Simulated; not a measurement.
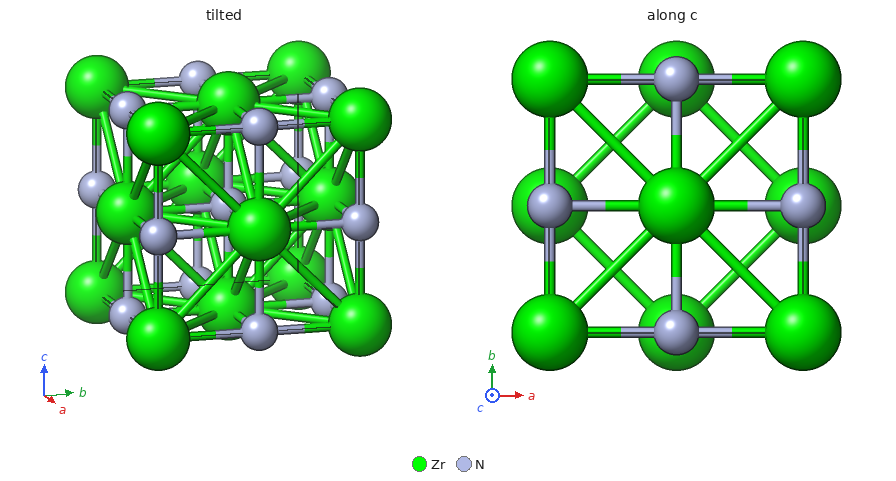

Crystal structure, ball-and-stick style, seen slightly off an axis and along the c axis. The wireframe shows the conventional unit cell.

ZrN, space group Fm-3m (No. 225), a = 4.42 Å, b = 4.42 Å, c = 4.42 Å, α = 90.00°, β = 90.00°, γ = 90.00°.

The calculation used DFT LDA, scalar-relativistic, plane waves, PAW, with an energy cutoff of 420 eV, k-points about 0.15 Å⁻¹ apart, Fermi-Dirac smearing of 0.15 eV, no spin polarisation.

Question: What is the band gap, if any?

Answer: A metal: bands cross the Fermi level.

Question: What is the computed pressure?

Answer: The computed pressure is 22.0 GPa (compressed: it would expand).

The cell started as a structure as deposited in the Crystallography Open Database. The cell was then strained or its atoms displaced on purpose. It was run through an electronic-structure code as a DFT input.

At this level of theory the cell isn't at rest (compressed, at 22 GPa), so its distances can differ from those at equilibrium, the more so the softer the solid.

Timing: the LDA elastic-constant run behind this (2 atoms in its input) took 66 s of wall time on one thread of Intel Xeon Platinum 8259CL (Skylake/Cascade Lake), with a peak memory of 0.54 GiB. The host was shared, and the program was a development build.
